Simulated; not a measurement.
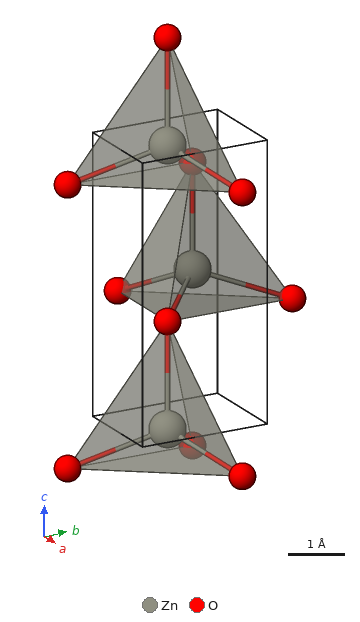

*The structure as given in the input (polyhedral view of the cell of the calculation, seen slightly off an axis; polyhedra are completed across the faces of the cell).*

## Single-point calculation, with input and output: ZnO

System: ZnO (P6₃mc, 4 atoms in the cell).
Method: DFT, LDA, all-electron LAPW, scalar-relativistic; levels and slopes on a fine mesh, independent-particle optical spectra, no spin polarisation (unnamed code).

The structure derives from an entry of the Crystallography Open Database. It belongs to a series of runs on one base structure; here: unnamed-code LAPW in place of Elk.

## What the program printed
```
LAPW: plane waves up to 10.612 Å⁻¹, error target 1.0e-3 eV per atom; small_component_spin mean_spin; O in spheres of 0.886 Å, 8 of its electrons in bands, Dirac shells []; Zn in spheres of 1.087 Å, 20 of its electrons in bands, Dirac shells [] (how accurate: hamiltonian.pseudopotentials.lapw.basis_error, Limitations)
Engine: dft, aarch64-unknown-linux-gnu
Pseudopotentials: kind: all_electron
Pseudopotential: Zn, LAPW, valence charge 20, lapw/all_electron/scalar/gaussian/Zn, Koelling and Harmon's equation, gaussian nucleus
Pseudopotential: O, LAPW, valence charge 8, lapw/all_electron/scalar/gaussian/O, Koelling and Harmon's equation, gaussian nucleus
Functional definition: SPW92
  exchange = slater_x
  correlation = pw_c
davidson cushion auto → on  (no smearing: the cushion is to keep the highest requested band from converging to the state above it; pin scf.eigensolver.cushion to override)
Crystal: 4 atoms, lattice volume = 47.598 Å³
Basis set: ecut = 429.0817807808637 eV, 977 PW (Γ), exchange–correlation at level 2
Bands: 34, of which v1, the nominal top of the filled ones, is band 28 counted from 1 (27 counted from 0)
Symmetry: 12 space group operations
Space group: P63mc (ITA 186), of the structure as read, at distance tolerance 3.6e-5 Å
k-points: 30 of 256 (time reversal used)
Non-local potential: Zn, projectors of the file, none
Non-local potential: O, projectors of the file, none
Initial density: superposition of atomic densities (chi_scale 0.1, normalization cell, long waves kept (reshape's long-wave potential 0.00 eV rms))
Initial wavefunctions: plane waves of lowest kinetic energy (no species holds an atomic orbital)
Functional: x = slater, c = lda
iter 1 solved again at ethr=1.21e-2 eV; its pass at ethr=1.00e-1 eV (dr2=6.76e0 eV) is discarded
SCF iter   1: F=—  HF=-101677.137407 eV  |F-HF|=—  |Δ(HF+E_count)|=         —  Δρ=1.08e-1  dr2=6.77e0  ethr=1.21e-2  ⟨swp⟩=2.0  Hψ=6452  notcnv=0
preconditioner: auto → Resta (q_TF=auto, 2.803 Å⁻¹)  ε∞=6.3  [insulator: Δε(μ)=1.611 eV  Ē_g=13.984 eV  n_scr=22 (ndim 8)  ℏωp=32.3 eV  f_vac=0.042  ε∞_Penn≈6.3]
iter 2 solved again at ethr=2.63e-4 eV; its pass at ethr=1.21e-2 eV (dr2=1.47e-1 eV) is discarded
SCF iter   2: F=—  HF=-101674.444155 eV  |F-HF|=—  |Δ(HF+E_count)|=    2.69e0  Δρ=2.27e-2  dr2=1.47e-1  ethr=2.63e-4  ⟨swp⟩=2.0  Hψ=5410  notcnv=0
SCF iter   3: F=—  HF=-101674.219378 eV  |F-HF|=—  |Δ(HF+E_count)|=   2.25e-1  Δρ=2.57e-2  dr2=4.34e-1  ethr=2.62e-4  ⟨swp⟩=3.0  Hψ=3363  notcnv=0
SCF iter   4: F=—  HF=-101674.197043 eV  |F-HF|=—  |Δ(HF+E_count)|=         —  Δρ=7.56e-3  dr2=3.54e-2  ethr=2.62e-4  ⟨swp⟩=3.0  Hψ=3212  notcnv=0
the basis was enlarged: its passes take 265.2 KiB over the memory plan, 1 of 1 planned eigensolver slots
SCF iter   5: F=—  HF=-101674.091467 eV  |F-HF|=—  |Δ(HF+E_count)|=   1.06e-1  Δρ=3.43e-3  dr2=3.17e-3  ethr=6.32e-5  ⟨swp⟩=3.0  Hψ=3210  notcnv=0
SCF iter   6: F=—  HF=-101674.089855 eV  |F-HF|=—  |Δ(HF+E_count)|=   1.61e-3  Δρ=1.13e-3  dr2=9.19e-4  ethr=5.65e-6  ⟨swp⟩=3.0  Hψ=3373  notcnv=0
SCF iter   7: F=—  HF=-101674.089705 eV  |F-HF|=—  |Δ(HF+E_count)|=   1.50e-4  Δρ=2.67e-4  dr2=4.87e-5  ethr=1.64e-6  ⟨swp⟩=2.0  Hψ=3090  notcnv=0
SCF iter   8: F=—  HF=-101674.089709 eV  |F-HF|=—  |Δ(HF+E_count)|=   4.35e-6  Δρ=3.25e-5  dr2=6.84e-7  ethr=8.69e-8  ⟨swp⟩=3.0  Hψ=3304  notcnv=0
SCF iter   9: F=—  HF=-101674.089709 eV  |F-HF|=—  |Δ(HF+E_count)|=   5.05e-9  Δρ=6.71e-6  dr2=2.63e-8  ethr=1.22e-9  ⟨swp⟩=3.0  Hψ=3241  notcnv=0
SCF iter  10: F=—  HF=-101674.089709 eV  |F-HF|=—  |Δ(HF+E_count)|=   1.63e-9  Δρ=1.18e-6  dr2=7.43e-10  ethr=4.69e-11  ⟨swp⟩=3.0  Hψ=3228  notcnv=0
SCF iter  11: F=—  HF=-101674.089709 eV  |F-HF|=—  |Δ(HF+E_count)|=  3.64e-10  Δρ=4.13e-7  dr2=7.56e-11  ethr=1.13e-11 (applied; sched 1.33e-12)  ⟨swp⟩=2.0  Hψ=3090  notcnv=0
SCF iter  12: F=—  HF=-101674.089709 eV  |F-HF|=—  |Δ(HF+E_count)|=  1.60e-10  Δρ=1.78e-7  dr2=1.60e-11  ethr=1.13e-11 (applied; sched 1.00e-12)  ⟨swp⟩=2.0  Hψ=3090  notcnv=0
SCF iter  13: F=-101674.089709 eV  HF=-101674.089709 eV  |F-HF|=1.46e-11  |Δ(HF+E_count)|=  5.82e-11  Δρ=2.28e-8  dr2=2.57e-13  ethr=1.13e-11 (applied; sched 1.00e-12)  ⟨swp⟩=2.0  Hψ=3090  notcnv=0
SCF 1 converged in 13 iterations: F = -101674.089709 eV  dr2 = 2.57e-13
```

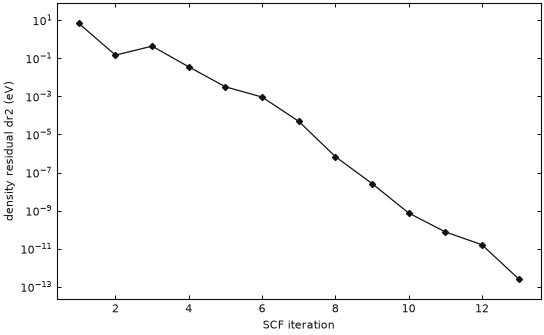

*Convergence of the self-consistent field: density residual dr2 against the SCF iteration.*

The residual comes down, with one marked jump up, by a factor of about 3, at step 3.

```
NSCF: frozen V_eff on 56 k-points
NSCF: frozen V_eff on 1 k-points
NSCF: frozen V_eff on 1 k-points
NSCF: frozen V_eff on 56 k-points
SCF converged after 13 iterations
Free energy (F): -101674.089709 eV
Harris-Foulkes:  -101674.089709 eV  (|F-HF|=1.46e-11)
Internal energy: -101674.089709 eV  (E = F + TS)
E sigma→0 (E₀):  -101674.089709 eV
Fermi energy:    8.618858 eV
--- Per-component energies (eV) ---
  E_band       = -3133.731239
  E_kinetic    = 103409.653804
  E_xc         = -4193.612504
  E_electrostatic = -200890.131009  (all electrons and nuclei)
  E_smearing   = -0.000000  (= −TS)
  E_closure    = 0.000000  (closes the sum)
  E_atoms      = -101652.898813  (free atoms, spherical and without spin; not in F)
  Σ components = -101674.089709   (vs F -101674.089709, Δ=0.00e0)
  Basis errors (estimates in eV, not in F): energy 4.3e-4 per atom: plane waves 4.1e-4 (2.4e-4 summed), levels above the bands 0.0e0, relativity 6.0e-9, radial functions 2.3e-5, core shells 1.9e-9; eigenvalues (radial functions only) 3.4e-6; not estimated: angular momenta, meshes, grids; target (lapw.basis_error) 1.0e-3; muffin-tin radii O 0.886 Å, Zn 1.087 Å
--- Forces (eV/Å), atoms counted from 1 ---
  atom   1  Zn     0.00000000     0.00000000    -0.05195538
  atom   2  Zn     0.00000000    -0.00000000    -0.05195538
  atom   3  O      0.00000000    -0.00000000     0.05195556
  atom   4  O      0.00000000     0.00000000     0.05195556
  max |Σ_I F_I| component: 3.65e-7 eV/Å
--- Stress (GPa, compression-positive) ---
       -7.631469      -0.000000       0.000000
       -0.000000      -7.631469      -0.000000
        0.000000      -0.000000      -5.906029
  P = ⅓ Tr σ = -7.0563 GPa (-70.563 kbar)
--- Band table (eV; the first three rows and the last of 30) ---
  k-point 0: bands = ["-492.3559", "-492.3559", "-113.9823", "-113.9821", "-68.6384", "-68.6350", "-68.6334", "-68.6334", "-68.6328", "-68.6328", "-9.1710", "-8.3941", "2.8501", "2.8501", "2.8878", "2.9453", "3.0453", "3.0453", "4.0016", "4.0016", "4.2185", "4.2185", "4.4991", "7.8022", "7.8022", "8.5475", "8.6189", "8.6189", "9.3651", "13.7095", "16.7518", "21.2856", "21.2856", "22.5269"]
  k-point 1: bands = ["-492.3559", "-492.3559", "-113.9823", "-113.9821", "-68.6379", "-68.6355", "-68.6333", "-68.6333", "-68.6328", "-68.6328", "-9.0629", "-8.5138", "2.7256", "2.7810", "2.8657", "2.8657", "3.0025", "3.0025", "4.0446", "4.0446", "4.1993", "4.1993", "5.1554", "7.5792", "7.9240", "7.9240", "8.5018", "8.5018", "10.5095", "13.2280", "17.1954", "20.7856", "21.3093", "21.3093"]
  k-point 2: bands = ["-492.3559", "-492.3559", "-113.9822", "-113.9822", "-68.6367", "-68.6367", "-68.6331", "-68.6331", "-68.6331", "-68.6331", "-8.7942", "-8.7942", "2.6319", "2.6319", "2.9208", "2.9208", "2.9208", "2.9208", "4.1335", "4.1335", "4.1335", "4.1335", "6.3565", "6.3565", "8.2153", "8.2153", "8.2153", "8.2153", "12.0164", "12.0164", "18.5599", "18.5599", "21.5720", "21.5720"]
  k-point 29: bands = ["-492.3559", "-492.3559", "-113.9821", "-113.9821", "-68.6369", "-68.6369", "-68.6346", "-68.6346", "-68.6341", "-68.6341", "-8.2676", "-8.2676", "2.7348", "2.7348", "3.1153", "3.1153", "3.5465", "3.5465", "4.0572", "4.0572", "4.5032", "4.5032", "4.8567", "4.8567", "6.0635", "6.0635", "7.3775", "7.3775", "15.7223", "15.7223", "16.9358", "16.9358", "17.6959", "17.6959"]
--- Fermi surface from the table of eigenstates not read: on its mesh, or on one of the eight of every second point, the electrons fill whole bands (an insulator's do; a metal wants a denser output.eigenstates.nscf_kmesh) ---
```

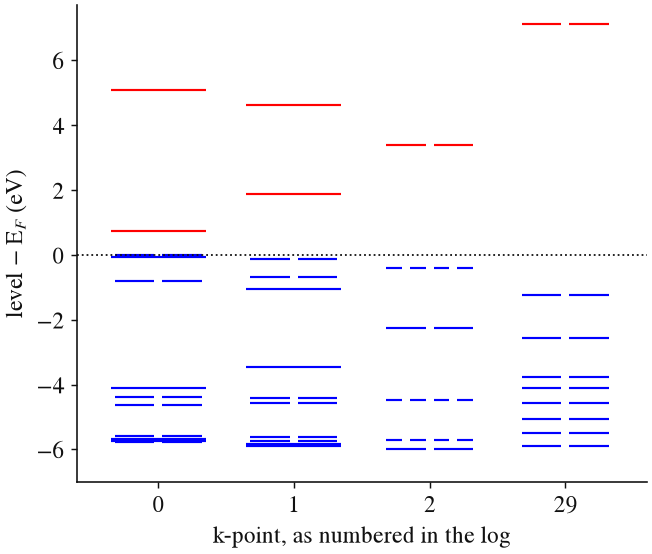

*Kohn–Sham levels near the Fermi level (dotted) at the few k-points that the log prints; levels within 0.02 eV of each other stand side by side.*

Among these points the highest filled and lowest empty levels are 0.75 eV apart, which is the gap on the mesh.

The run was set up as follows.

## Input
```yaml
crystal:
  lattice:
    - [3.24930799999, 0.0, 0.0]
    - [-1.624654, 2.81398327271, 0.0]
    - [0.0, 0.0, 5.205709]
  atoms:
    - { symbol: Zn, position: [0.333333333333, 0.666666666667, 0.5] }
    - { symbol: Zn, position: [0.666666666667, 0.333333333333, 0.0] }
    - { symbol: O, position: [0.666666666667, 0.333333333333, 0.37901] }
    - { symbol: O, position: [0.333333333333, 0.666666666667, 0.87901] }
kpoints:
  mp_grid: { grid: [8, 8, 4] }
scf:
  occupations: { method: fixed }
hamiltonian:
  xc: lda
  pseudopotentials: { kind: all_electron, lapw: { basis_error: 0.001 } }
output:
  forces: true
  stress: true
  eigenvalues: true
  eigenstates:
    nscf_kmesh: { grid: [10, 10, 6] }
    de_dk: true
    e_range: [-9, 10.73897]
  optics:
    e_range: [0, 20]
    de: 0.2
    sigma: 0.15
    bands: { spectra_wanted_up_to: 20 }
    nscf_kmesh: { grid: [10, 10, 6] }
checkpoint:
  write: ck
  write_wavefunctions: false
```

Launched with:
```bash
dft run input.yaml --threads 1 --pin off --max-ram 3072MiB --backend cpu --events-out ev --progress --plain --runs-dir out
```

## Summary

```json
{"quantity": "outcome", "value": "converged"}
{"quantity": "space group (tolerance 0.01 Å)", "value": "P6₃mc (186)"}
{"quantity": "electrons in bands (core shells apart)", "value": "56"}
{"quantity": "free energy", "value": "−101674.0897 eV"}
{"quantity": "Fermi energy", "value": "8.619 eV"}
{"quantity": "gap on the k-point mesh", "value": "0.75 eV"}
{"quantity": "pressure", "value": "−7.06 GPa"}
{"quantity": "largest force (length of the vector)", "value": "0.052 eV/Å"}
{"quantity": "hardware", "value": "1 thread of Arm Neoverse V1, 24 GiB of memory available, shared host"}
{"quantity": "wall time", "value": "2.3 min"}
{"quantity": "peak memory", "value": "0.46 GiB"}
```

## Notes

The cell is under a tension of 7.1 GPa at this level, so it is not at its equilibrium volume.
